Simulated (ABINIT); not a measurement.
CdI2 (P-3m1): least direct gap against volume

The cell of CdI2 (P-3m1) is scaled evenly and the response computed anew at each volume, on one mesh. The atoms keep their fractional positions.

Cell: a, b, c = 4.244, 4.244, 6.859 Å (primitive vectors), 3 atoms.

Method: ABINIT 10.8.3, PBE, independent particles, k-mesh 9×9×5, Lorentzian half width 0.04 eV.

Launch of the response step: `optic optic.abi`. The series took 39.3 min in all, its band step included, on 4 threads of Intel(R) Xeon(R) Processor @ 2.70GHz (shared host).

| V/V₀ | V (Å³, primitive cell) | least direct gap (eV) |
| --- | --- | --- |
| 0.94 | 100.57 | 2.794 |
| 0.97 | 103.78 | 2.743 |
| 1.00 | 106.99 | 2.623 |
| 1.03 | 110.20 | 2.511 |
| 1.06 | 113.41 | ? |

For small changes the quantity should be close to linear in ln V.

Working, on the rows shown:

| x = ln(V/V₀) | y = least direct gap |
| --- | --- |
| -0.0618754 | 2.794 |
| -0.0304592 | 2.743 |
| 0 | 2.623 |
| 0.0295588 | 2.511 |

Means: x̄ = -0.015694, ȳ = 2.6677. Σ(x − x̄)(y − ȳ) = -0.01474, Σ(x − x̄)² = 0.004645. Slope = -0.01474 / 0.004645 = -3.173; intercept = ȳ − slope · x̄ = 2.618. The line misses the rows shown by at most 0.028 eV.

Q: What does the fit predict for the withheld row, and how well does it do?

A: At x = 0.058269 the line gives y = 2.4331 eV. The run gave 2.407 eV, so the extrapolation is off by 0.026 eV, 7 % of the range in the table.

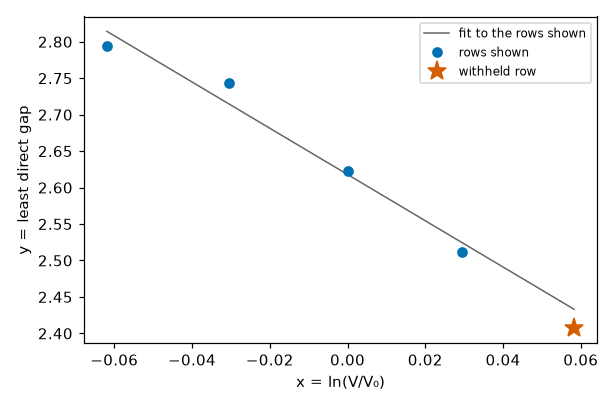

Between the rows on either side of x = 0 the slope is (2.511 − 2.743) / (0.029559 − (-0.030459)) = -3.866. That is a volume deformation potential of -3.9 eV: the least direct gap on this mesh widens by 39 meV for each per cent of compression. The slopes between neighbouring rows jump (-1.6, -3.9, -3.8, -3.6), which marks a change of the band edge or numerical noise, so this slope is rough. The cell comes from an older database entry, whose edges can be off by a per cent or so. PBE gaps are as a rule too small. Spin-orbit coupling is left out.
